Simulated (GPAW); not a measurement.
# Cost against accuracy in the optics of BN

How far do the settings move the optical read-outs of BN? The cell comes from an older database entry, whose edges can differ from later determinations, mostly by under a per cent.

Method: DFT, PBE, plane-wave PAW (GPAW data sets), scalar-relativistic, RPA, optical limit, in GPAW 26.7.0.

The database entry behind the starting cell has ideal inner coordinates that were not refined, so it need not match the best structure at ambient conditions.

## 1. Starting point

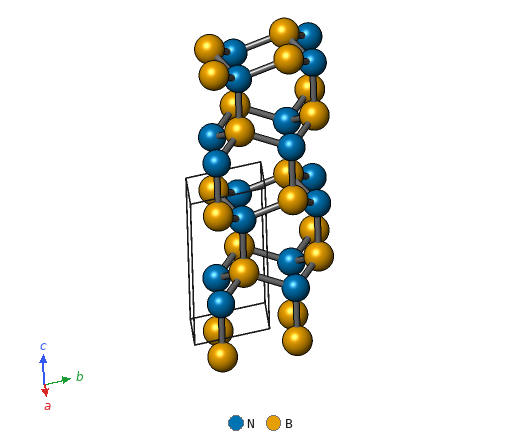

The starting structure, seen slightly off an axis (nitrogen blue, boron orange). 2×2×2 cells are drawn. Some periodic images of atoms are drawn too.

Structure file:

```cif
data_structure
_symmetry_space_group_name_H-M 'P 1'
_symmetry_Int_Tables_number 1
_cell_length_a 2.5360
_cell_length_b 2.5360
_cell_length_c 4.1990
_cell_angle_alpha 90.000
_cell_angle_beta 90.000
_cell_angle_gamma 120.000
_cell_volume 23.39
loop_
_atom_site_label
_atom_site_type_symbol
_atom_site_fract_x
_atom_site_fract_y
_atom_site_fract_z
_atom_site_occupancy
N1 N 0.33333 0.66667 0.87500 1
N2 N 0.66667 0.33333 0.37500 1
B3 B 0.33333 0.66667 0.50000 1
B4 B 0.66667 0.33333 0.00000 1
```

## 2. Bands for the response

At the fixed density, many empty bands are solved on the mesh of the response, since the spectrum sums over them.

This step: DFT, PBE, plane-wave PAW (GPAW data sets), scalar-relativistic, bands at fixed density (GPAW 26.7.0).

nscf.py reads:

```python
from ase.dft.bandgap import bandgap
from gpaw import GPAW, FermiDirac

calc = GPAW('gs.gpw').fixed_density(kpts={'size': (15, 15, 8), 'gamma': True}, nbands=30, convergence={'bands': 24},
                                    occupations=FermiDirac(0.001), txt='nscf.txt')
print('gap (eV)', bandgap(calc, output=None)[0])
print('direct gap (eV)', bandgap(calc, direct=True, output=None)[0])
print('top band over the Fermi level (eV)', min(calc.get_eigenvalues(kpt=k)[23] for k in range(len(calc.get_ibz_k_points()))) - calc.get_fermi_level())
calc.write('full.gpw', mode='all')
```

Launch:

```sh
> OMP_NUM_THREADS=1 python nscf.py
```

Numbers of over 12 decimals in the logs are rounded to 6 here.

Output:

```text
Diagonalizing LCAO Hamiltonian
Converting LCAO to pw mode
convergence criteria:
- Maximum integral of absolute [eigenst]ate change: 4e-08 eV^2 / valence electron
maximum number of iterations: 150

SCF iterations
|iter     |      energy | eigst |  dens |
|iter:   1||             | +2.73 |       |
|iter:   2||             | +1.19 |       |
|iter:   3||             | -0.69 |       |
|iter:   4||             | -2.24 |       |
|iter:   5||             | -4.02 |       |
|iter:   6||             | -5.50 |       |
|iter:   7||             | -7.06 |       |
|iter:   8||             | -8.01c|       |
SCF steps: 8
  __  _  _
 | _ |_)|_||  |
 |__||  | ||/\| - 26.7.0

Versions:
  Python: 3.12.14
  ASE:    3.29.0
  Numpy:  2.5.5
  Scipy:  1.18.1
  Libxc:  7.0.0

Input parameters:
  mode=PW(ecut=550.0),
  convergence={'bands': 24},
  gpts=array([14, 14, 24]),
  kpts=MonkhorstPack(size=(15, 15, 8), gamma=True),
  maxiter=150,
  nbands=30,
  occupations=Occupations(name='fermi-dirac', width=0.001, fixmagmom=False),
  parallel={},
  xc=XC(name='PBE')

--- standard output ---
gap (eV) 5.187994
direct gap (eV) 8.331098
top band over the Fermi level (eV) 25.577855
```

It took 59 s on 1 thread of Arm Neoverse V1, shared host; peak memory 0.23 GiB.

Numbers from this step:

```
gap on the k-mesh      : 5.188 eV
direct gap on the mesh : 8.331 eV
```

## 3. Dielectric function, RPA

Transitions between filled and empty bands, summed over the zone, give the optical response, so mesh, band count and broadening shape it.

The induced potential is part of this response.

This step: DFT, PBE, plane-wave PAW (GPAW data sets), scalar-relativistic, RPA, optical limit (GPAW 26.7.0).

df.py reads:

```python
from gpaw.response.df import DielectricFunction

df = DielectricFunction('full.gpw', frequencies={'type': 'nonlinear', 'domega0': 0.03, 'omega2': 8},
                        ecut=70,
                        eta=0.12,
                        nbands=24,
                        txt='df.txt')
for direction in ['x', 'z']:
    df.get_dielectric_function(xc='RPA', direction=direction, filename=f'df_{direction}.csv')
```

Launch:

```sh
> OMP_NUM_THREADS=1 python df.py
```

Output:

```text
Using integrator: PointIntegrator
NonLinearFrequencyDescriptor(from 0.000 to 57.539 eV, 483 points)
Nonperiodic BCs:  [False False False]
Using integrator: PointIntegrator
NonLinearFrequencyDescriptor(from 0.000 to 57.539 eV, 483 points)
Nonperiodic BCs:  [False False False]

Calculating chi0 body with:
    Ground state adapter containing:
    Number of spins: 1
    Number of kpoints: 1800
    Number of irreducible kpoints: 192
    Number of completely occupied states: 8
    Number of partially occupied states: 8

    Linear response parametrization:
    q_c: [0.0, 0.0, 0.0]
[...]
Calculating chi0 optical extensions with:
    Ground state adapter containing:
    Number of spins: 1
    Number of kpoints: 1800
    Number of irreducible kpoints: 192
    Number of completely occupied states: 8
    Number of partially occupied states: 8

    Linear response parametrization:
    Number of frequency points: 483
    Planewave cutoff: 70.0
    Number of bands: 24
    Number of planewaves: 35
    Broadening (eta): 0.12
Integrating chi0 head and wings.

Symmetries of q_c:
    Direct symmetries (Uq -> q): 6
    Indirect symmetries (TUq -> q): 6
In total 12 allowed symmetries.

192 groups of equivalent kpoints. 89.333333% reduction.

Integral kind: spectral function wings
```

The job ended after 9.1 s (1 thread; peak memory 0.23 GiB).

This step gave:

| Quantity | Value |
| --- | --- |
| electronic dielectric constant ε∞, mean over x, y and z (by symmetry where fewer were run) | 4.500 |
| main peak of Im epsilon, first axis | 11.27 eV |

The Im ε has structure finer than the step of the table below, so its rows give means over 1 eV, whole bins alone (the curve runs from 0 to 14.0 eV). Peaks (eV: height): E ∥ x 11.3: 14.2; E ∥ z 10.3: 12.7, 11.0: 12.8, 12.0: 9.94, 13.8: 8.92.

Values under the direct gap are tails of Lorentzian lines. The Im ε by photon energy; means over each step:

```
photon energy (eV)    E ∥ x    E ∥ z
                 1  0.00516  0.00593
                 2   0.0108   0.0124
                 3   0.0175   0.0203
                 4   0.0261   0.0308
                 5   0.0382   0.0463
                 6   0.0573   0.0723
                 7   0.0924    0.126
                 8    0.196    0.359
                 9    0.983     2.91
                10     4.88     9.15
                11     12.2     11.5
                12     10.8     8.07
                13     7.76     7.57
```

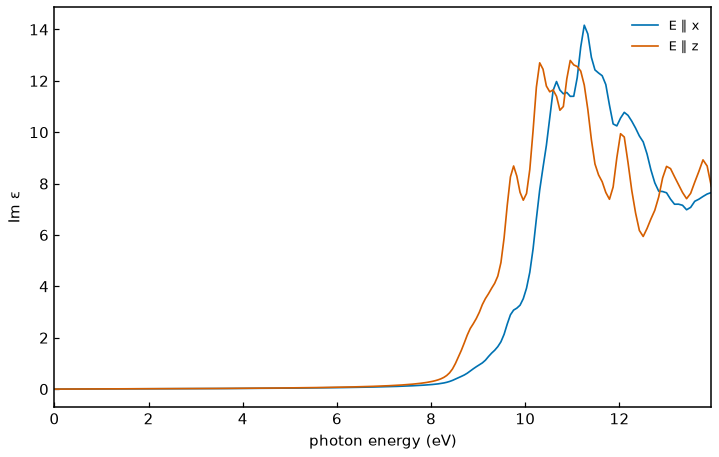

Im ε against photon energy.

## 4. ALDA kernel with scissors of 2 eV

The adiabatic LDA kernel adds short-range exchange and correlation to the response; in crystals it binds no excitons.

This step: DFT, PBE, plane-wave PAW (GPAW data sets), scalar-relativistic, linear-response TDDFT with the ALDA kernel, optical limit (GPAW 26.7.0).

df.py, as its differences from that of step 3:

```diff
@@ -6,4 +6,5 @@
                         nbands=24,
+                        eshift=2,
                         txt='df.txt')
 for direction in ['x', 'z']:
-    df.get_dielectric_function(xc='RPA', direction=direction, filename=f'df_{direction}.csv')
+    df.get_dielectric_function(xc='ALDA', direction=direction, filename=f'df_{direction}.csv')
```

Launch:

```sh
> OMP_NUM_THREADS=1 python df.py
```

Output:

```text
Using integrator: PointIntegrator
NonLinearFrequencyDescriptor(from 0.000 to 57.539 eV, 483 points)
Nonperiodic BCs:  [False False False]
Using integrator: PointIntegrator
NonLinearFrequencyDescriptor(from 0.000 to 57.539 eV, 483 points)
Nonperiodic BCs:  [False False False]

Calculating chi0 body with:
    Ground state adapter containing:
    Number of spins: 1
    Number of kpoints: 1800
    Number of irreducible kpoints: 192
    Number of completely occupied states: 8
    Number of partially occupied states: 8

    Linear response parametrization:
    q_c: [0.0, 0.0, 0.0]
[...]
Calculating chi0 optical extensions with:
    Ground state adapter containing:
    Number of spins: 1
    Number of kpoints: 1800
    Number of irreducible kpoints: 192
    Number of completely occupied states: 8
    Number of partially occupied states: 8

    Linear response parametrization:
    Number of frequency points: 483
    Planewave cutoff: 70.0
    Number of bands: 24
    Number of planewaves: 35
    Broadening (eta): 0.12
Integrating chi0 head and wings.

Symmetries of q_c:
    Direct symmetries (Uq -> q): 6
    Indirect symmetries (TUq -> q): 6
In total 12 allowed symmetries.

192 groups of equivalent kpoints. 89.333333% reduction.

Integral kind: spectral function wings
```

It took 11 s on 1 thread; peak memory 0.3 GiB.

This step gave:

* electronic dielectric constant ε∞, mean over x, y and z (by symmetry where fewer were run): 4.096
* main peak of Im epsilon, first axis: 13.26 eV

The Im ε, E ∥ x has structure finer than the step of the table below, so its rows give means over 1 eV, whole bins alone (the curve runs from 0 to 14.0 eV). Peaks (eV: height): base run 11.3: 14.2; ALDA kernel with scissors of 2 eV 13.3: 14.7.

The runs together, line E ∥ x. Im ε, E ∥ x against photon energy; means over each step:

```
photon energy (eV)  base run  ALDA kernel with scissors of 2 eV
                 1   0.00516                            0.00336
                 2    0.0108                            0.00692
                 3    0.0175                             0.0110
                 4    0.0261                             0.0158
                 5    0.0382                             0.0220
                 6    0.0573                             0.0303
                 7    0.0924                             0.0425
                 8     0.196                             0.0622
                 9     0.983                             0.0990
                10      4.88                              0.210
                11      12.2                               1.07
                12      10.8                               5.39
                13      7.76                               12.8
```

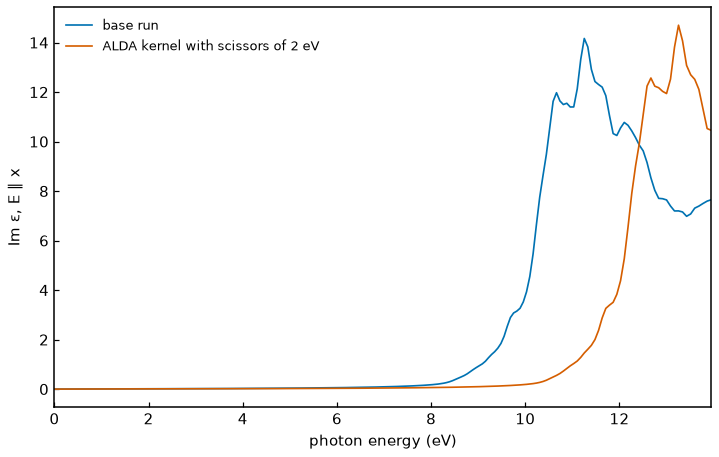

Im ε, E ∥ x against photon energy.

ε∞ goes from 4.50 to 4.10, at about the same cost with the bands' step included (this step alone took 11 s, against 9.1 s). Kernel and scissors change together here, so their effects are mixed.

## 5. What came out

```json
{
 "electronic dielectric constant ε∞, mean over x, y and z (by symmetry where fewer were run) (RPA)": "4.50",
 "main peak of Im epsilon, first axis": "11.3 eV"
}
```

What this shows: ε∞ moves in “ALDA kernel with scissors of 2 eV” (-9 %). On the mesh the gap is 5.19 eV and the least direct gap 8.33 eV, so on this mesh the band edges lie at different points. In the base spectrum excitons and phonon-assisted transitions are missing; PBE gaps are as a rule too small, which pulls the onset down and ε∞ up. The sum runs over mesh points, so small or evenly spaced maxima can still be ripples of the mesh.

[Machine, clock and banner lines and Python warnings are left out of the logs.]

[Logs are printed without paths, hosts, clocks, repeated set-up lines and the standing remarks that a program may print on its own settings, such as how far it seeks lower states.]

[Hosts, paths, dates, database ids (printed as entryN), source tags and the programs' standing remarks are cut or masked in the printed files.]
